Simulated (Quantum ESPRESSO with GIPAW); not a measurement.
# ⁸⁹Y MAS NMR of Y₂SiO₅ from first principles

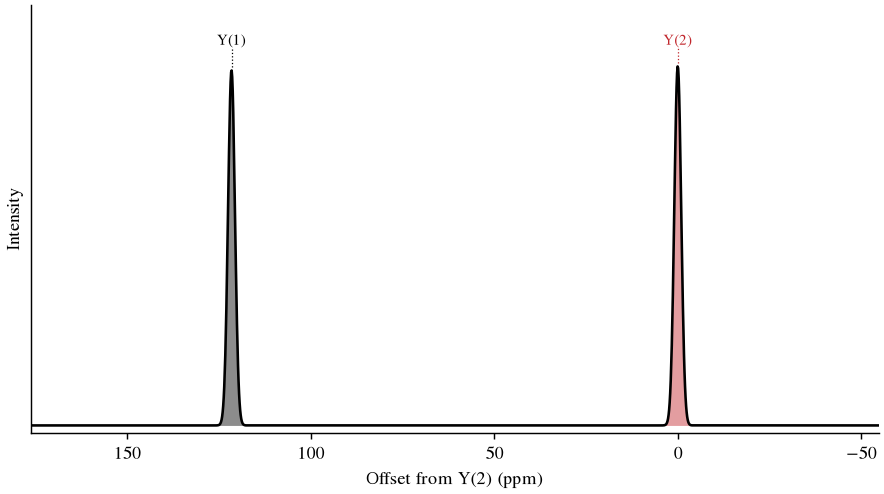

Y₂SiO₅ in the monoclinic space group P2₁/c. GIPAW with LDA, as programmed for Quantum ESPRESSO, gave the shielding tensors, after the atoms had been relaxed with PBEsol in the given cell. No reference is used here: the axis counts from the most shielded site, Y(2). The spectrum is drawn from the tensors for spinning at 15 kHz in 18.8 T, with lines 2.2 ppm wide; couplings between nuclei are left out.

| site | neighbours | atoms in the computed cell | offset (ppm) |
| --- | --- | --- | --- |
| Y(1) | seven O at 2.22 to 2.52 Å | 4 | 121.5 |
| Y(2) | eight O at 2.24 to 2.66 Å | 4 | 0.0 |

Each line's area counts the atoms of its site, here 1 : 1 from left to right. Y(2) is the most shielded site and therefore stands farthest to the right. Spinning sidebands, none over 2 % of the strongest line, lie outside the window.

Measured cost of this study's runs, whether or not they are used above (LDA, Y2SiO5, 32 atoms, k-mesh 2×2×2, cutoff 55 Ry), all on 4 MPI ranks of Arm Neoverse V1, shared host:

| program | run | wall time |
| --- | --- | --- |
| Quantum ESPRESSO's pw.x | SCF | 3.1 min |
| Quantum ESPRESSO's gipaw.x | NMR shieldings | 35 min |

Each time is that of one step. Some steps read the files of earlier runs, which need not all be listed here.

[This study's Quantum ESPRESSO runs used a patched development version (8.0dev).]
